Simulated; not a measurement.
# TiBe2: magnetic states, part 3 of 4

Aim, for TiBe2: find which magnetic order is lowest, then compute exchange couplings.

DFT PBE, scalar-relativistic, plane waves, PAW for the base; runs at other levels say so in their headings and inputs. Steps at another level of theory say so in their titles or inputs.

### Step 6. Exchange couplings about the order: ferromagnetic

input.yaml

```yaml
crystal:
  lattice:
    - [0.0, 3.2188595323, 3.2188595323]
    - [3.2188595323, 0.0, 3.2188595323]
    - [3.2188595323, 3.2188595323, 0.0]
  atoms:
    - { symbol: Ti, position: [0.25, 0.25, 0.25], spin: 1.0 }
    - { symbol: Ti, position: [0.0, 0.0, 0.0], spin: 1.0 }
    - { symbol: Be, position: [0.625, 0.125, 0.625] }
    - { symbol: Be, position: [0.625, 0.625, 0.125] }
    - { symbol: Be, position: [0.125, 0.625, 0.625] }
    - { symbol: Be, position: [0.625, 0.625, 0.625] }
basis:
  ecutwfc: 420
kpoints:
  mp_grid: { grid: [10, 10, 10] }
hamiltonian:
  xc: pbe
scf:
  occupations: { method: fermi_dirac, width: 0.05 }
output:
  forces: true
  stress: true
  eigenvalues: true
  populations: true
  eigenstates:
    nscf_kmesh: { grid: [10, 10, 10] }
    top_band: c32
    exchange_couplings: { magnetic: [{ species: Ti }] }
magnetization:
  spin_polarized: true
```

Run with:

```
$ dft run input.yaml --threads 1 --pin off --max-ram 2560MiB --backend cpu --events-out ev --progress --plain --runs-dir out
```

Standard output:

```text
Warning: RAYON_NUM_THREADS=1 ignored (pool sized by the plan → 1); use --threads N
Engine: dft, x86_64-unknown-linux-gnu
Pseudopotentials: kind: paw
Pseudopotential: Ti, paw, valence charge 12, recommended cutoff 420 eV (normal), Ti.paw
Pseudopotential: Be, paw, valence charge 2, recommended cutoff 420 eV (normal), Be.paw
Functional definition: PBE
  parameter kappa = 0.804
  parameter beta = 0.06672455060314922
  exchange = pbe_x(kappa = kappa, mu = beta*pi^2/3)
  correlation = pbe_c(beta = beta)
Crystal: 6 atoms, lattice volume = 66.702 Å³
Basis set: ecut = 420 eV, 1291 PW (Γ), exchange–correlation on 64×64×64 points (8 copies of the dense FFT grid, shifted against one another)
Bands: 23, of which v1, the nominal top of the filled ones, is band 16 counted from 1 (15 counted from 0)
Symmetry: 48 space group operations
Space group: Fd-3m (ITA 227), of the structure as read, at distance tolerance 4.1e-5 Å
Magnetic group: BNS 227.128 (UNI 1630), of the structure as read, at distance tolerance 4.1e-5 Å
k-points: 47 of 1000
Non-local potential: Ti, projectors of the file, l = 0: 3, l = 1: 2, l = 2: 3, l = 3: 1
Non-local potential: Be, projectors of the file, l = 0: 2, l = 1: 2, l = 2: 1
PAW form: soft (Blöchl's): semilocal exchange-correlation on the pseudo side does not see the compensation charge
PAW one-centre angular grid: Ti, 590 points (default); XC on 64 Gauss nodes
PAW one-centre angular grid: Be, 110 points (default); XC on 64 Gauss nodes
Initial density: superposition of atomic densities (chi_scale 0.1, normalization cell)
Starting moments: Σ|m| = 2 μB on 2 of 6 sites
Initial wavefunctions: pseudopotential atomic-orbital guess
Functional: x = pbe(κ = 0.804, μ = 0.2195149727645171), c = pbe(β = 0.06672455060314922)
SCF iter   1: F=—  HF=-5373.548264 eV  |F-HF|=—  |Δ(HF+E_count)|=         —  Δρ=6.21e-2 (↑6.21e-2 ↓1.67e-2)  dr2=6.69e0  dr2_m=4.58e-1  M=0.850 μB ∫|m|=0.859 μB  β_m=0.30  ethr=3.10e-3  ⟨swp⟩=5.4  Hψ=9538  notcnv=0
Mixer restart at iter 1: flushing history
preconditioner: auto → Kerker (q_TF=auto, 2.414 Å⁻¹)  [metal: Δε(μ)=0.003 eV  Ē_g=5.426 eV  σ=0.050 eV  W_gap=0.02  n_scr=14 (ndim 8)  ℏωp=18.2 eV  f_vac=0.000  D(μ)=5.82/eV (n_scr^D=64)]
spin=Collinear: Kerker preconditioning applied to the charge; magnetization (m = ρ↑ − ρ↓) channel mixes plain (no charge-response kernel on spin).
SCF iter   2: F=—  HF=-5371.914567 eV  |F-HF|=—  |Δ(HF+E_count)|=    1.63e0  Δρ=3.23e-2 (↑3.23e-2 ↓1.06e-2)  dr2=1.92e0  dr2_m=1.53e-1  M=1.059 μB ∫|m|=1.066 μB  β_m=0.46  ethr=3.10e-3  ⟨swp⟩=3.1  Hψ=4938  notcnv=0  defer=87
SCF iter   3: F=—  HF=-5371.158981 eV  |F-HF|=—  |Δ(HF+E_count)|=   7.56e-1  Δρ=9.10e-3 (↑9.10e-3 ↓6.31e-3)  dr2=4.50e-2  dr2_m=1.56e-2  M=1.596 μB ∫|m|=1.604 μB  β_m=0.70  ethr=3.10e-3  ⟨swp⟩=2.9  Hψ=3581  notcnv=0  defer=87
SCF iter   4: F=—  HF=-5371.504887 eV  |F-HF|=—  |Δ(HF+E_count)|=   3.46e-1  Δρ=6.21e-3 (↑6.21e-3 ↓3.92e-3)  dr2=7.86e-3  dr2_m=1.49e-2  M=1.968 μB ∫|m|=1.983 μB  β_m=0.85  ethr=1.41e-4  ⟨swp⟩=2.2  Hψ=5006  notcnv=0  defer=79
SCF iter   5: F=—  HF=-5371.558874 eV  |F-HF|=—  |Δ(HF+E_count)|=   5.40e-2  Δρ=3.06e-3 (↑3.06e-3 ↓1.04e-3)  dr2=5.03e-3  dr2_m=2.27e-3  M=2.203 μB ∫|m|=2.229 μB  β_m=0.89  ethr=2.46e-5  ⟨swp⟩=2.0  Hψ=4071  notcnv=0  defer=79
SCF iter   6: F=—  HF=-5371.558522 eV  |F-HF|=—  |Δ(HF+E_count)|=   3.52e-4  Δρ=9.57e-4 (↑9.57e-4 ↓3.21e-4)  dr2=1.18e-3  dr2_m=1.64e-4  M=2.245 μB ∫|m|=2.275 μB  β_m=0.92  ethr=1.57e-5  ⟨swp⟩=2.0  Hψ=4081  notcnv=0  defer=80
SCF iter   7: F=—  HF=-5371.558802 eV  |F-HF|=—  |Δ(HF+E_count)|=   2.80e-4  Δρ=8.54e-5 (↑8.54e-5 ↓7.22e-5)  dr2=2.35e-5  dr2_m=1.32e-6  M=2.237 μB ∫|m|=2.267 μB  β_m=0.96  ethr=3.69e-6  ⟨swp⟩=2.0  Hψ=2822  notcnv=0  defer=80
SCF iter   8: F=—  HF=-5371.558807 eV  |F-HF|=—  |Δ(HF+E_count)|=   5.61e-6  Δρ=2.61e-5 (↑2.61e-5 ↓8.02e-6)  dr2=8.27e-7  dr2_m=7.72e-8  M=2.235 μB ∫|m|=2.266 μB  β_m=0.98  ethr=7.36e-8  ⟨swp⟩=2.0  Hψ=2920  notcnv=0  defer=80
SCF iter   9: F=—  HF=-5371.558807 eV  |F-HF|=—  |Δ(HF+E_count)|=   1.65e-7  Δρ=1.01e-5 (↑1.01e-5 ↓3.44e-6)  dr2=5.44e-8  dr2_m=2.53e-8  M=2.235 μB ∫|m|=2.265 μB  β_m=0.94  ethr=2.58e-9  ⟨swp⟩=2.2  Hψ=2862  notcnv=0  defer=80
SCF iter  10: F=—  HF=-5371.558807 eV  |F-HF|=—  |Δ(HF+E_count)|=   1.75e-8  Δρ=1.75e-6 (↑1.75e-6 ↓8.61e-7)  dr2=1.13e-9  dr2_m=9.83e-10  M=2.235 μB ∫|m|=2.265 μB  β_m=0.97  ethr=1.70e-10  ⟨swp⟩=2.3  Hψ=3066  notcnv=0  defer=80
SCF iter  11: F=-5371.558807 eV  HF=-5371.558807 eV  |F-HF|=2.46e-11  |Δ(HF+E_count)|=  2.09e-10  Δρ=1.02e-7 (↑1.02e-7 ↓6.22e-8)  dr2=2.95e-11  dr2_m=5.59e-13  M=2.235 μB ∫|m|=2.265 μB  ethr=3.54e-12  ⟨swp⟩=5.0  Hψ=7797  notcnv=0
SCF 1 converged in 11 iterations: F = -5371.558807 eV  dr2 = 2.95e-11
NSCF: frozen V_eff on 47 k-points
Exchange couplings: 0 of 2 parts done
Exchange couplings: 1 of 2 parts done
Exchange couplings: 0 of 4 parts done
Exchange couplings: 1 of 4 parts done
Exchange couplings: 2 of 4 parts done
Exchange couplings: 3 of 4 parts done
SCF converged after 11 iterations
Magnetization: 2.2347 μB (17.1174 up, 14.8826 down)
Absolute magnetization: 2.2655 μB (∫|ρ↑−ρ↓|, with the PAW one-centre terms)
Spin contamination: 0.0280 ħ² per cell (⟨S²⟩ above its minimum at these occupations)
Per-site moments (μB) at R_I (Å): [(0.7718477470734305, 1.100936648779478), (0.7718477470734307, 1.100936648779478), (0.012793245694709849, 0.9388819287277191), (0.012793245694709868, 0.9388819287277191), (0.012793245694709921, 0.9388819287277191), (0.012793245694709915, 0.9388819287277191)]
Free energy (F): -5371.558807 eV
Harris-Foulkes:  -5371.558807 eV  (|F-HF|=2.46e-11)
Internal energy: -5371.535496 eV  (E = F + TS)
E sigma→0 (E₀):  -5371.547151 eV
Entropy (-TS):   -0.023311 eV (-3.885 meV/atom)
Fermi energy:    10.096347 eV
--- Per-component energies (eV) ---
  E_band       = -335.558686
  E_kinetic    = 626.501679
  E_local      = -2114.493980  (includes V_loc(G=0)·N_el)
  E_nonlocal   = 34.110951
  E_hartree    = 896.482856
  E_xc         = -273.952398
  E_vxc        = -326.997064  (∫ρ·V_xc dr)
  E_paw        = -2333.704082  (= ΣΔE_a)
  E_vpaw       = -347.645927  (= ΣTr[D̂ρ^β])
  E_aug_tail   = 0.000242  (compensation charges beyond the density's cutoff)
  E_ewald      = -2206.480763
  E_smearing   = -0.023311  (= −TS)
  E_closure    = 0.000000  (closes the sum)
  Σ components = -5371.558807   (vs F -5371.558807, Δ=0.00e0)
--- Forces (eV/Å), atoms counted from 1 ---
  atom   1  Ti     0.00000000     0.00000000     0.00000000
  atom   2  Ti    -0.00000000    -0.00000000    -0.00000000
  atom   3  Be     0.00000000    -0.00000000     0.00000000
  atom   4  Be     0.00000000    -0.00000000    -0.00000000
  atom   5  Be     0.00000000    -0.00000000    -0.00000000
  atom   6  Be     0.00000000    -0.00000000    -0.00000000
  max |Σ_I F_I| component: 1.62e-17 eV/Å
--- Stress (GPa, compression-positive) ---
       -0.527469       0.000000       0.000000
        0.000000      -0.527469      -0.000000
        0.000000       0.000000      -0.527469
  P = ⅓ Tr σ = -0.5275 GPa (-5.275 kbar)
--- Band table (eV; the first three rows and the last of 94) ---
  k-point 0 ↑: bands = ["-46.6351", "-46.4999", "-22.9911", "-22.9911", "-22.9911", "-22.7229", "-22.7229", "-22.7229", "1.6840", "7.7462", "8.1057", "8.1057", "8.1057", "8.1072", "8.1072", "9.0519", "9.0519", "9.0519", "12.8739", "12.8739", "14.9160", "14.9160", "14.9160"]
  k-point 1 ↑: bands = ["-46.6326", "-46.5024", "-22.9945", "-22.9945", "-22.9912", "-22.7235", "-22.7195", "-22.7195", "1.7837", "7.4059", "7.9405", "8.0383", "8.0383", "8.1745", "8.1745", "9.1277", "9.1277", "9.3952", "12.8470", "12.8470", "14.2549", "14.7523", "14.7523"]
  k-point 2 ↑: bands = ["-46.6257", "-46.5093", "-23.0032", "-23.0032", "-22.9916", "-22.7252", "-22.7110", "-22.7110", "2.0773", "6.6274", "7.7698", "7.8977", "7.8977", "8.3673", "8.3673", "9.2845", "9.2845", "9.9166", "12.7544", "12.7544", "13.3007", "14.2711", "14.2711"]
  k-point 46 ↓: bands = ["-45.8572", "-45.8572", "-22.3284", "-22.3284", "-22.1412", "-22.1412", "-21.9508", "-21.9508", "4.6889", "4.6889", "6.6202", "6.6202", "9.3512", "9.3512", "10.3311", "10.3311", "11.1329", "11.1329", "11.8982", "11.8982", "12.6018", "12.6018", "14.4393"]
--- Löwdin populations: 6 sites ---
  site symbol       q [e]    m [muB]
     0     Ti     12.3623     1.0323
     1     Ti     12.3623     1.0323
     2     Be      1.1036     0.0065
     3     Be      1.1036     0.0065
     4     Be      1.1036     0.0065
     5     Be      1.1036     0.0065
  spilling = 0.089405 (of n_electrons = 32.000000)
```

It took 3.4 min on 1 thread of Intel Xeon 6975P-C (Granite Rapids), shared host; peak memory 1.1 GiB.

From exchange_couplings.tsv, on a 10×10×10 mesh, for E = −Σ J e·e over ordered pairs of unit vectors, so positive J favours parallel moments. Site moments: Ti +0.77 (×2) μB.

| atom | partner | distance (Å) | J (meV) | count |
| --- | --- | --- | --- | --- |
| Ti1 | Ti2 | 2.79 | 25.32 | 4 |
| Ti1 | Ti1 | 4.55 | -1.98 | 12 |
| Ti2 | Ti2 | 4.55 | -1.98 | 12 |
| Ti1 | Ti2 | 5.34 | -0.53 | 12 |
| Ti1 | Ti1 | 6.44 | -0.14 | 6 |
| Ti2 | Ti2 | 6.44 | -0.14 | 6 |
| Ti1 | Ti2 | 7.01 | -0.24 | 12 |
| Ti1 | Ti1 | 7.88 | 0.13 | 24 |
| Ti2 | Ti2 | 7.88 | 0.13 | 24 |
| Ti1 | Ti2 | 8.36 | -0.06 | 4 |
| Ti1 | Ti2 | 8.36 | -0.37 | 12 |
| Ti1 | Ti1 | 9.10 | -0.09 | 12 |
| Ti2 | Ti2 | 9.10 | -0.09 | 12 |
| Ti1 | Ti2 | 9.52 | 0.17 | 24 |
| Ti1 | Ti1 | 10.18 | -0.08 | 24 |
| Ti2 | Ti2 | 10.18 | -0.08 | 24 |

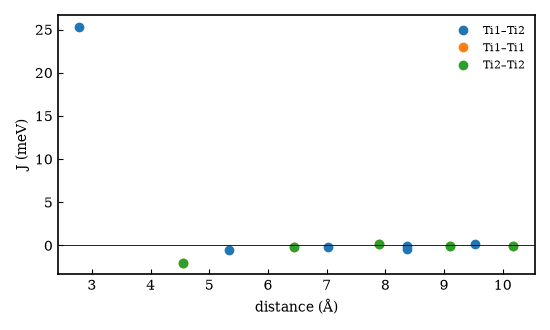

Exchange couplings against distance.

### Step 7. Start: no spin polarisation, with r2SCAN

input.yaml

```yaml
crystal:
  lattice:
    - [0.0, 3.2188595323, 3.2188595323]
    - [3.2188595323, 0.0, 3.2188595323]
    - [3.2188595323, 3.2188595323, 0.0]
  atoms:
    - { symbol: Ti, position: [0.25, 0.25, 0.25] }
    - { symbol: Ti, position: [0.0, 0.0, 0.0] }
    - { symbol: Be, position: [0.625, 0.125, 0.625] }
    - { symbol: Be, position: [0.625, 0.625, 0.125] }
    - { symbol: Be, position: [0.125, 0.625, 0.625] }
    - { symbol: Be, position: [0.625, 0.625, 0.625] }
basis:
  ecutwfc: 500
kpoints:
  mp_grid: { grid: [10, 10, 10] }
hamiltonian:
  xc: r2scan
scf:
  occupations: { method: gaussian, width: 0.1 }
  lower_state_search: "off"
output:
  forces: true
  stress: true
  eigenvalues: true
```

Run with:

```
$ dft run input.yaml --threads 1 --pin off --max-ram 2560MiB --backend cpu --events-out ev --progress --plain --runs-dir out
```

Standard output, cut to the lines that bear on the results:

```text
Warning: RAYON_NUM_THREADS=1 ignored (pool sized by the plan → 1); use --threads N
[...]
Pseudopotentials: kind: paw
Pseudopotential: Ti, paw, valence charge 12, recommended cutoff 500 eV (meta_gga), Ti.paw
Pseudopotential: Be, paw, valence charge 2, recommended cutoff 500 eV (meta_gga), Be.paw
Functional definition: r2SCAN
[...]
Crystal: 6 atoms, lattice volume = 66.702 Å³
[...]
  atom   3  Be    -0.00000000     0.00000000    -0.00000000
  atom   4  Be     0.00000000     0.00000000     0.00000000
  atom   5  Be     0.00000000     0.00000000     0.00000000
  atom   6  Be     0.00000000     0.00000000    -0.00000000
[...]
--- Stress (GPa, compression-positive) ---
       -1.396435       0.000000       0.000000
        0.000000      -1.396435      -0.000000
        0.000000       0.000000      -1.396435
  P = ⅓ Tr σ = -1.3964 GPa (-13.964 kbar)
--- Band table (eV; the first three rows and the last of 47) ---
[... band rows left out ...]
[...]
```

It took 4.5 s on 1 thread of Intel Xeon 6975P-C (Granite Rapids), shared host; peak memory 0.64 GiB.

This run gives -897.1994 eV/atom at zero smearing, pressure -1.40 GPa and no gap on the mesh.

(Part 3 of 4 ends here.)
